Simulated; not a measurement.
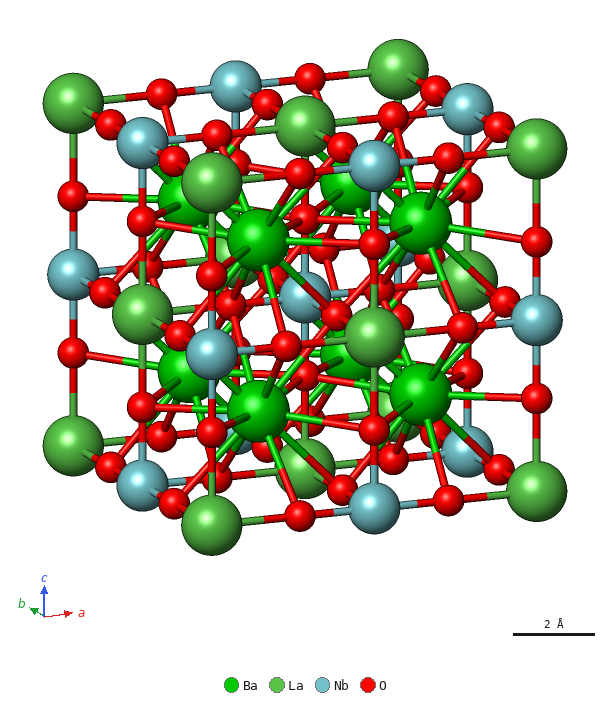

Figure 1. The structure as given in the input (ball-and-stick view of the cell 4 times as large as that of the calculation, set on its symmetry axes, seen slightly off an axis). An atom can appear more than once, as a periodic image.

Single-point calculation, with input and output: Ba2LaNbO6

System: Ba2LaNbO6 (Fm-3m, 10 atoms in the cell).
Method: DFT PBE+U, scalar-relativistic, plane waves, PAW, Ueff = 4 eV on O p, no spin polarisation.

The structure derives from a Materials Project entry. It belongs to a series of runs on one base structure; here: band edges sought over the zone.

Input:
```yaml
crystal:
  lattice:
    - [0.0, 4.3726952893, 4.3726952893]
    - [4.3726952893, 0.0, 4.3726952893]
    - [4.3726952893, 4.3726952893, 0.0]
  atoms:
    - { symbol: Ba, position: [0.25, 0.25, 0.25] }
    - { symbol: Ba, position: [0.75, 0.75, 0.75] }
    - { symbol: La, position: [0.0, 0.0, 0.0] }
    - { symbol: Nb, position: [0.5, 0.5, 0.5] }
    - { symbol: O, position: [0.7286668359, 0.2713331641, 0.2713331641] }
    - { symbol: O, position: [0.2713331641, 0.7286668359, 0.7286668359] }
    - { symbol: O, position: [0.2713331641, 0.7286668359, 0.2713331641] }
    - { symbol: O, position: [0.7286668359, 0.2713331641, 0.7286668359] }
    - { symbol: O, position: [0.2713331641, 0.2713331641, 0.7286668359] }
    - { symbol: O, position: [0.7286668359, 0.7286668359, 0.2713331641] }
basis:
  ecutwfc: 420
  xc_grid: 2
kpoints:
  mp_grid: { grid: [4, 4, 4] }
  band_path: { path: [VBM, CBM], npoints: 2 }
hamiltonian:
  xc: pbe
  hubbard: { sites: [{ species: O, l: p, u_eff: 4.0 }] }
scf:
  occupations: { method: gaussian, width: 0.02 }
output:
  forces: true
  stress: true
  eigenvalues: true
```

Run on 8 threads of Arm Neoverse V2, 24 GiB of memory available, shared host.

Command:
```bash
dft run input.yaml --threads 8 --pin off --max-ram 14336MiB --backend cpu --events-out ev --progress --plain --runs-dir out
```

Log:
```
Ba: projections on atomic orbitals take those of the free atom [Kr 4d10] 5s2 5p6 6s2, of charge +0.00 (hamiltonian.pseudopotentials.projection_atoms); the dataset's partial waves leave at most 9.7e-6 of an orbital's norm unspanned inside its sphere
La: projections on atomic orbitals take those of the free atom [Kr 4d10] 4f0 5s2 5p6 5d1 6s2, of charge +0.00 (hamiltonian.pseudopotentials.projection_atoms); the dataset's partial waves leave at most 1.9e-5 of an orbital's norm unspanned inside its sphere
Nb: projections on atomic orbitals take those of the free atom [Ar 3d10] 4s2 4p6 4d4 5s1, of charge +0.00 (hamiltonian.pseudopotentials.projection_atoms); the dataset's partial waves leave at most 4.9e-6 of an orbital's norm unspanned inside its sphere
O: projections on atomic orbitals take those of the free atom [He] 2s2 2p4, of charge +0.00 (hamiltonian.pseudopotentials.projection_atoms); the dataset's partial waves leave at most 1.9e-8 of an orbital's norm unspanned inside its sphere
Engine: dft, aarch64-unknown-linux-gnu
Pseudopotentials: kind: paw
Pseudopotential: Ba, paw, valence charge 10, recommended cutoff 420 eV (normal), Ba.paw
Pseudopotential: La, paw, valence charge 11, recommended cutoff 420 eV (normal), La.paw
Pseudopotential: Nb, paw, valence charge 13, recommended cutoff 420 eV (normal), Nb.paw
Pseudopotential: O, paw, valence charge 6, recommended cutoff 420 eV (normal), O.paw
Functional definition: PBE
  parameter kappa = 0.804
  parameter beta = 0.06672455060314922
  exchange = pbe_x(kappa = kappa, mu = beta*pi^2/3)
  correlation = pbe_c(beta = beta)
Crystal: 10 atoms, lattice volume = 167.216 Å³
Basis set: ecut = 420 eV, 3287 PW (Γ), exchange–correlation on 90×90×90 points (8 copies of the dense FFT grid, shifted against one another)
Bands: 50, of which v1, the nominal top of the filled ones, is band 40 counted from 1 (39 counted from 0)
Symmetry: 48 space group operations
Space group: Fm-3m (ITA 225), of the structure as read, at distance tolerance 5.5e-5 Å
k-points: 8 of 64
Non-local potential: Ba, projectors of the file, l = 0: 3, l = 1: 2, l = 2: 2, l = 3: 2
Non-local potential: La, projectors of the file, l = 0: 3, l = 1: 2, l = 2: 2, l = 3: 3
Non-local potential: Nb, projectors of the file, l = 0: 3, l = 1: 2, l = 2: 2, l = 3: 1
Non-local potential: O, projectors of the file, l = 0: 2, l = 1: 2, l = 2: 1
PAW form: soft (Blöchl's): semilocal exchange-correlation on the pseudo side does not see the compensation charge
PAW one-centre angular grid: Ba, 194 points (default); XC on 64 Gauss nodes
PAW one-centre angular grid: La, 590 points (default); XC on 64 Gauss nodes
PAW one-centre angular grid: Nb, 590 points (default); XC on 64 Gauss nodes
PAW one-centre angular grid: O, 110 points (default); XC on 64 Gauss nodes
Initial density: superposition of atomic densities (chi_scale 0.1, normalization cell, long waves of neutral atoms under a Hubbard term (reshape's long-wave potential 0.01 eV rms, cloud 2.81 Å wide))
Initial wavefunctions: pseudopotential atomic-orbital guess
Functional: x = pbe(κ = 0.804, μ = 0.2195149727645171), c = pbe(β = 0.06672455060314922)
SCF iter   1: F=—  HF=-26113.768670 eV  |F-HF|=—  |Δ(HF+E_count)|=         —  Δρ=6.61e-2  dr2=1.95e1  ethr=3.10e-3  ⟨swp⟩=8.9  Hψ=1646  notcnv=0
preconditioner: auto → Resta (q_TF=auto, 2.413 Å⁻¹)  ε∞=5.6  [insulator: Δε(μ)=2.976 eV  Ē_g=10.881 eV  σ=0.020 eV  W_gap=1.00  n_scr=50 (ndim 8)  ℏωp=23.3 eV  f_vac=0.000  D(μ)=0.00/eV (n_scr^D=0)  ε∞_Penn≈5.6]
SCF iter   2: F=—  HF=-26111.627566 eV  |F-HF|=—  |Δ(HF+E_count)|=    2.14e0  Δρ=3.24e-2  dr2=2.72e0  ethr=3.10e-3  ⟨swp⟩=5.2  Hψ=1379  notcnv=0  defer=42
SCF iter   3: F=—  HF=-26111.987191 eV  |F-HF|=—  |Δ(HF+E_count)|=   3.60e-1  Δρ=2.14e-2  dr2=4.97e-1  ethr=3.10e-3  ⟨swp⟩=4.4  Hψ=717  notcnv=0  defer=42
SCF iter   4: F=—  HF=-26111.932169 eV  |F-HF|=—  |Δ(HF+E_count)|=   5.50e-2  Δρ=6.88e-3  dr2=8.20e-2  ethr=6.21e-4  ⟨swp⟩=2.6  Hψ=746  notcnv=0  defer=45
SCF iter   5: F=—  HF=-26111.951489 eV  |F-HF|=—  |Δ(HF+E_count)|=   1.93e-2  Δρ=2.54e-3  dr2=1.07e-2  ethr=1.02e-4  ⟨swp⟩=2.5  Hψ=575  notcnv=0  defer=45
SCF iter   6: F=—  HF=-26111.960008 eV  |F-HF|=—  |Δ(HF+E_count)|=   8.52e-3  Δρ=5.77e-4  dr2=6.92e-4  ethr=1.34e-5  ⟨swp⟩=2.8  Hψ=683  notcnv=0  defer=45
SCF iter   7: F=—  HF=-26111.960965 eV  |F-HF|=—  |Δ(HF+E_count)|=   9.58e-4  Δρ=9.65e-5  dr2=2.31e-5  ethr=8.64e-7  ⟨swp⟩=2.0  Hψ=687  notcnv=0  defer=45
SCF iter   8: F=—  HF=-26111.961123 eV  |F-HF|=—  |Δ(HF+E_count)|=   1.57e-4  Δρ=1.71e-5  dr2=6.35e-7  ethr=2.89e-8  ⟨swp⟩=2.0  Hψ=668  notcnv=0  defer=45
SCF iter   9: F=-26111.961123 eV  HF=-26111.961123 eV  |F-HF|=2.18e-9  |Δ(HF+E_count)|=   5.82e-7  Δρ=3.75e-6  dr2=2.31e-8  ethr=1.25e-10  ⟨swp⟩=17.1  Hψ=2513  notcnv=0
SCF 1 converged in 9 iterations: F = -26111.961123 eV  dr2 = 2.31e-8
  greatest PAW one-centre occupation: 0.999 electrons in one spin orbital (limit 2), on the Nb atom at site 3 (counted from 0), in its partial waves of l = 0
NSCF: frozen V_eff on 16 k-points
NSCF: frozen V_eff on 16 k-points
NSCF: frozen V_eff on 16 k-points
NSCF: frozen V_eff on 12 k-points
NSCF: frozen V_eff on 14 k-points
NSCF: frozen V_eff on 8 k-points
NSCF: frozen V_eff on 11 k-points
NSCF: frozen V_eff on 3 k-points
NSCF: frozen V_eff on 3 k-points
SCF converged after 9 iterations
Free energy (F): -26111.961123 eV
Harris-Foulkes:  -26111.961123 eV  (|F-HF|=2.18e-9)
Internal energy: -26111.961123 eV  (E = F + TS)
E sigma→0 (E₀):  -26111.961123 eV
Fermi energy:    9.776091 eV
--- Per-component energies (eV) ---
  E_band       = -238.782229
  E_kinetic    = 1981.260593
  E_local      = -4189.376674  (includes V_loc(G=0)·N_el)
  E_nonlocal   = 610.054278
  E_hartree    = 1531.770542
  E_xc         = -1100.408633
  E_vxc        = -1204.879958  (∫ρ·V_xc dr)
  E_hubbard    = 8.829091  (on-site DFT+U / exact-exchange correction)
  E_vhub       = -44.023026  (the Hubbard potential's part of the band-sum identity)
  E_paw        = -19888.542415  (= ΣΔE_a)
  E_vpaw       = -455.376891  (= ΣTr[D̂ρ^β])
  E_aug_tail   = 0.014818  (compensation charges beyond the density's cutoff)
  E_ewald      = -5065.562722
  E_smearing   = -0.000000  (= −TS)
  E_closure    = 0.000000  (closes the sum)
  Σ components = -26111.961123   (vs F -26111.961123, Δ=0.00e0)
--- Forces (eV/Å), atoms counted from 1 ---
  atom   1  Ba     0.00000000     0.00000000     0.00000000
  atom   2  Ba     0.00000000    -0.00000000     0.00000000
  atom   3  La    -0.00000000     0.00000000     0.00000000
  atom   4  Nb     0.00000000    -0.00000000    -0.00000000
  atom   5  O      0.00091939     0.00000000    -0.00000000
  atom   6  O     -0.00091939     0.00000000    -0.00000000
  atom   7  O      0.00000000     0.00091939    -0.00000000
  atom   8  O     -0.00000000    -0.00091939     0.00000000
  atom   9  O      0.00000000     0.00000000     0.00091939
  atom  10  O      0.00000000     0.00000000    -0.00091939
  max |Σ_I F_I| component: 5.06e-18 eV/Å
--- Stress (GPa, compression-positive) ---
       -0.004203      -0.000000      -0.000000
        0.000000      -0.004203      -0.000000
       -0.000000      -0.000000      -0.004203
  P = ⅓ Tr σ = -0.0042 GPa (-0.042 kbar)
--- Band table (eV; the first three rows and the last of 8) ---
  k-point 0: bands = ["-46.1692", "-22.2397", "-22.2397", "-22.2397", "-20.7737", "-17.1595", "-17.1006", "-7.0211", "-7.0211", "-7.0211", "-6.8538", "-6.6536", "-6.6536", "-3.7012", "-3.7012", "-3.7012", "-2.5901", "-2.5901", "-2.5901", "-2.1777", "-2.1777", "-2.1777", "4.5001", "4.5001", "5.2400", "5.3179", "5.3179", "5.3179", "6.7608", "6.7608", "6.7608", "6.9535", "6.9535", "6.9535", "7.7796", "7.7796", "7.7796", "7.9297", "7.9297", "7.9297", "11.6730", "11.6730", "11.6730", "13.1669", "13.1669", "13.8933", "13.9650", "13.9650", "13.9650", "13.9956"]
  k-point 1: bands = ["-46.1685", "-22.2405", "-22.2405", "-22.2400", "-20.7725", "-17.1534", "-17.1116", "-7.4045", "-7.2287", "-7.2287", "-6.4202", "-6.3787", "-6.3787", "-3.8436", "-3.8101", "-3.8101", "-2.5050", "-2.5050", "-2.3840", "-2.2166", "-2.2166", "-2.1522", "4.8717", "4.8717", "5.1154", "5.3015", "5.3015", "5.5591", "6.3065", "6.5937", "6.5937", "6.6882", "6.6882", "7.0632", "7.3902", "7.3902", "7.4201", "7.7394", "7.7394", "7.7934", "11.9725", "11.9744", "11.9744", "13.7583", "13.7583", "13.9018", "14.1096", "14.1096", "14.1567", "14.2939"]
  k-point 2: bands = ["-46.1677", "-22.2412", "-22.2412", "-22.2403", "-20.7714", "-17.1374", "-17.1326", "-7.5926", "-7.3492", "-7.3492", "-6.1819", "-6.1819", "-6.1491", "-4.0354", "-3.9268", "-3.9268", "-2.3418", "-2.3418", "-2.3327", "-2.3327", "-2.1392", "-2.1309", "5.0065", "5.2697", "5.2697", "5.6260", "5.6260", "5.6307", "6.0214", "6.0214", "6.2255", "6.4000", "6.4000", "6.8656", "7.1387", "7.1387", "7.2432", "7.5362", "7.5362", "7.5870", "12.2532", "12.2532", "12.3568", "13.8846", "14.1832", "14.1832", "14.3085", "14.3216", "14.3216", "14.3910"]
  k-point 7: bands = ["-46.1691", "-22.2409", "-22.2402", "-22.2402", "-20.7738", "-17.1371", "-17.1371", "-7.5178", "-7.0650", "-7.0650", "-6.8471", "-6.6304", "-6.2178", "-3.9501", "-3.6044", "-3.6044", "-2.2726", "-2.2726", "-2.2384", "-2.2131", "-2.1928", "-2.1824", "4.6578", "4.7239", "4.9347", "4.9347", "5.3358", "5.8581", "5.9170", "6.1393", "6.1393", "6.6681", "6.6681", "6.8978", "6.8990", "7.0436", "7.5032", "7.5032", "7.8881", "7.8881", "12.1940", "12.1940", "12.7406", "13.9475", "14.2447", "14.2816", "14.2816", "14.3435", "14.4960", "14.4960"]
Occupation matrices written to [file]
```

Summary:

- outcome: converged
- space group (tolerance 0.01 Å): Fm-3m (225)
- electrons treated: 80
- free energy: −26111.9611 eV
- Fermi energy: 9.776 eV
- gap on the k-point mesh: 3.69 eV
- gap on the band path: 3.69 eV
- pressure: 0.00 GPa
- largest force (length of the vector): 0.001 eV/Å
- wall time: 5 s (CPU time 33 s)
- peak memory: 0.79 GiB
